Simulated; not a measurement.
# La₂O₃: zone-centre modes as displacements

La₂O₃ in the trigonal space group P3̄m1. The arrows show how the atoms move in three of the vibrations at the zone centre; half a period later all arrows turn round. Modes computed with LDA by linear response (a plane-wave cutoff of 420 eV and 9 × 9 × 4 k-points), at the computed lattice constants.

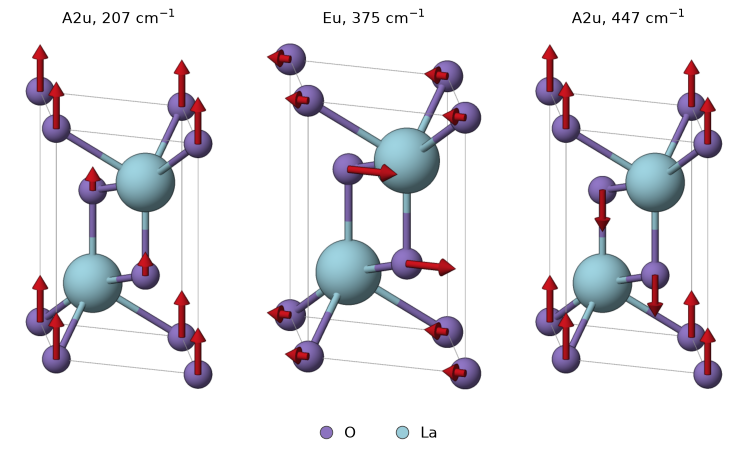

- The A2u mode at 207 cm⁻¹: O has 87 % of the kinetic energy. It absorbs infrared light.
- The Eu mode at 375 cm⁻¹ is twofold, so the motion can also point elsewhere; in it O has 94 % of the kinetic energy. It absorbs infrared light.
- The A2u mode at 447 cm⁻¹: O has 99 % of the kinetic energy. It absorbs infrared light.
- The electric field that a polar vibration sets up near the zone centre splits off a longitudinal mode at a higher frequency, which isn't drawn here.

Cost of the run (DFPT phonons, LDA, La2O3, 5 atoms, k-mesh 9×9×4, cutoff 420 eV): 97 s of wall time on 8 threads of Arm Neoverse N1, shared host.
